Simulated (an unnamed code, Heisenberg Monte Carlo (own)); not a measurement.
# MnAlGe: the spin model worked by hand

The couplings of MnAlGe come from one DFT run. What ordering temperature do they give in mean field, and can the program's values be reproduced by hand?

Method: PBE; plane-wave spin-polarised DFT, collinear, PAW, exchange couplings from one run's states; PAW set soft_1, in the unnamed code.

Experimental background.

“2D‐Berry‐Curvature‐Driven Large Anomalous Hall Effect in Layered Topological Nodal‐Line MnAlGe” (2021, pmc:11469258) reports for MnAlGe, tetragonal ordered Cu2Sb-type (anti-PbFCl), by field-cooled magnetisation at 0.1 T along c (Bridgman-grown single crystal): ordering temperature (Curie temperature) about 503 K [Read from field-cooled magnetisation in 0.1 T, not zero field].

### Step 1. Set-up

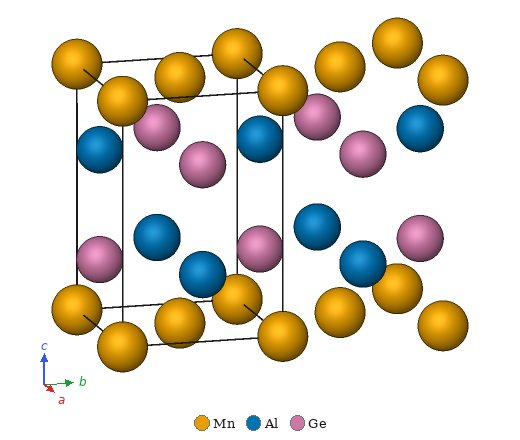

Start, viewed slightly off an axis; manganese orange, aluminium blue, germanium pink. 1×2×1 cells are drawn. Some periodic images of atoms are drawn too.

### Step 2. Given

input.yaml

```yaml
crystal:
  lattice:
    - [3.914, 0.0, 0.0]
    - [0.0, 3.914, 0.0]
    - [0.0, 0.0, 5.933]
  atoms:
    - { symbol: Mn, position: [0.0, 0.0, 0.0], spin: 1.8 }
    - { symbol: Mn, position: [0.5, 0.5, 0.0], spin: 1.8 }
    - { symbol: Al, position: [0.5, 0.0, 0.727] }
    - { symbol: Al, position: [0.0, 0.5, 0.273] }
    - { symbol: Ge, position: [0.5, 0.0, 0.28] }
    - { symbol: Ge, position: [0.0, 0.5, 0.72] }
magnetization:
  spin_polarized: true
kpoints:
  mp_grid: { grid: [8, 8, 8] }
  band_path:
    path:
      - [0.0, 0.0, 0.0]
      - [0.0, 0.5, 0.0]
      - [0.5, 0.5, 0.0]
      - [0.0, 0.0, 0.0]
      - [0.0, 0.0, 0.5]
      - [0.0, 0.5, 0.5]
      - [0.5, 0.5, 0.5]
    npoints: 11
hamiltonian:
  xc: pbe
  pseudopotentials: { kind: paw, paw: { folder: soft_1 } }
scf:
  occupations: { method: fermi_dirac, width: 0.05 }
  lower_state_search: "off"
output:
  write_bands: true
  eigenstates:
    nscf_kmesh: { grid: [10, 10, 6] }
    top_band: c64
    exchange_couplings: { magnetic: [{ species: Mn }] }
checkpoint:
  read: ground.run
```

Command:

```console
$ dft run input.yaml --threads 4 --pin off --max-ram 15360MiB --backend cpu --events-out ev --progress --plain --runs-dir out
```

Numbers of over 12 decimals in the logs are rounded to 6 here.

What it wrote:

```text
[...]
k-point 0 ↑: bands = [... 28 lower, 10.6110, 10.8387, 10.8856, 10.8856, 11.3838, 12.7217, 12.9795, 14.9881, ... 5 higher]
  k-point 1 ↑: bands = [... 28 lower, 10.6308, 10.6599, 10.8862, 10.8862, 11.3837, 12.7217, 13.2518, 14.5255, ... 5 higher]
  k-point 2 ↑: bands = [... 28 lower, 10.4527, 10.6806, 10.8907, 10.8907, 11.3836, 12.7217, 13.8092, 13.8092, ... 5 higher]
  k-point 74 ↓: bands = [... 28 lower, 10.9640, 10.9640, 12.5387, 12.5387, 13.0618, 13.0618, 14.1588, 14.1588, ... 5 higher]
[key lines of the parts left out:]
SCF converged after 2 iterations
Magnetization: 3.4394 μB (33.7197 up, 30.2803 down)
Free energy (F): -17463.745499 eV
Fermi energy:    12.264589 eV
```

Wall time 14 min (4 threads of Arm Neoverse V2, shared host); peak memory 2.6 GiB; 57 min of CPU time.

This run about the ferromagnetic state, at constrained moments, gave the couplings below. The convention is E = −Σ J_ij e_i·e_j over ordered pairs of unit vectors, so every pair counts twice and J > 0 favours parallel moments. The Mn atoms that carry the moments see the same couplings, so one of them stands for all; s is +1 for neighbours whose moment is parallel in this state and −1 for opposed ones.

```csv
distance (Å),neighbours z,s,J (meV)
2.77,4,+1,5.55
3.91,4,+1,3.13
5.54,4,+1,-0.594
5.93,2,+1,-0.12
6.19,8,+1,0.784
6.55,8,+1,-0.46
7.11,8,+1,0.857
7.83,4,+1,-0.124
8.11,8,+1,0.155
```

Shells beyond 8.11 Å are left out: from this cut on the running sum stays, over the next shells, within 2.5 % of the sum out to 11.7 Å, so closeness to the program's value is partly built in; the exercise shows the formula.

### Step 3. Mean-field temperature

In mean field each spin sees h = 2 J₀ m along its own direction, with J₀ = Σ z s J (the 2 comes from counting each pair twice). For classical unit spins m = coth x − 1/x with x = h/k_BT, which is x/3 for small x, so order sets in at k_BT = 2 J₀/3.

| distance (Å) | z × s × J | term (meV) | running J₀ (meV) | 2 J₀/3k_B (K) |
| --- | --- | --- | --- | --- |
| 2.77 | 4 × (+1) × (5.55) | 22.2 | 22.2 | 172 |
| 3.91 | 4 × (+1) × (3.13) | 12.5 | 34.7 | 269 |
| 5.54 | 4 × (+1) × (-0.594) | -2.38 | 32.3 | 250 |
| 5.93 | 2 × (+1) × (-0.12) | -0.24 | 32.1 | 248 |
| 6.19 | 8 × (+1) × (0.784) | 6.27 | 38.4 | 297 |
| 6.55 | 8 × (+1) × (-0.46) | -3.68 | 34.7 | 268 |
| 7.11 | 8 × (+1) × (0.857) | 6.86 | 41.6 | 321 |
| 7.83 | 4 × (+1) × (-0.124) | -0.496 | 41.1 | 318 |
| 8.11 | 8 × (+1) × (0.155) | 1.24 | 42.3 | 327 |

With k_B = 0.08617 meV/K: T = 2 × 42.30 / (3 × 0.08617) = 327 K. The program, summing all shells, gives 325 K.

### Step 4. A check against total energies

The energy of a collinear order is −Σ z s J a spin, with the signs s of that order. Summed by program over every pair out to 11.7 Å, against the free energies of self-consistent runs at a smearing of 0.05 eV (meV a magnetic atom, above «ferro ++»; q in fractions of the reciprocal vectors of the smallest cell):

| typed order | from the couplings | self-consistent | largest moment (μB) |
| --- | --- | --- | --- |
| antiferro q=(0,0,1/2) +−+− | 7.77 | 7.25 | 1.75 |
| antiferro q=(0,1/2,1/2) +−+− | 38.8 | 78.2 | 1.96 |
| antiferro q=(1/2,1/2,1/2) +−+− | 52.5 | 125 | 1.72 |
| antiferro +− | 48.0 | 167 | 2.10 |
| antiferro q=(0,0,1/2) +−−+ | 71.4 | 216 | 1.97 |

### Step 5. Outcome

```
J₀ from the table                     : 42.3 meV
mean-field temperature by hand        : 327 K
mean-field temperature of the program : 325 K
```

**Reading.** The table gives J₀ = 42.3 meV and a mean-field temperature of 327 K, 0.82 % from the program's value. Summed by distance, the neighbours at 2.77 Å support the order most, with 22.2 meV. The negative terms, 4 of 9, work against the order and lower J₀ by 6.79 meV together. The couplings miss the energies of the other orders by up to 71 %; leaving out the last 1 Å of pairs moves the sums by up to 0.915 meV. Fluctuations lower the estimate: 228 K by Tyablikov, 232 K by Monte Carlo (own code), smoothed heat-capacity peak and 254 K by its susceptibility peak, against 325 K in mean field.

To bear in mind: The temperatures are classical; quantum spins would order higher, so which level comes nearest to experiment can rest on a cancellation. On simple test lattices, Monte Carlo cells of this size put the heat-capacity peak about 5 % under the transition. This exercise is set only for crystals whose listed pairs give the program's mean-field value within 4 %, so that agreement is no test of the method. Temperatures are for classical spins of fixed length. The cell is a database entry; whether it is the phase that this substance takes at low temperature was not checked, so the results belong to this structure alone. The program's own search for lower states was off in the run that this rests on.

Comparison with the measured values:

| quantity | measured | mean field, by hand | Tyablikov | Monte Carlo (own code), smoothed heat-capacity peak | its susceptibility peak |
| --- | --- | --- | --- | --- | --- |
| ordering temperature (K) | 503 | 327 (-34.9 %) | 228 (-54.7 %) | 232 (-53.9 %) | 254 (-49.4 %) |

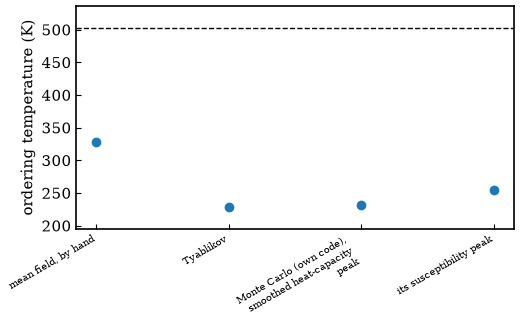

The ordering temperature by level; the dashed line is the measured value.

Measured values from pmc:11469258 (2021).

**Verdict.** For the ordering temperature, of the levels listed nearest comes mean field, by hand (-34.9 %, a clear miss) and farthest Tyablikov (-54.7 %, a clear miss). No cell relaxation is part of this session.

[Logs and program files are shortened in this print: banners, set-up blocks, solver, clock and traceback lines can be left out without a mark of their own.]

[Logs are printed without paths, hosts, clocks, repeated set-up lines and the standing remarks that a program may print on its own settings, such as how far it seeks lower states.]

[Hosts, paths, dates, database ids (printed as entryN), source tags and the programs' standing remarks are cut or masked in the printed files.]

[Where a cell is said to come from a database of computed structures, the database is the Materials Project.]
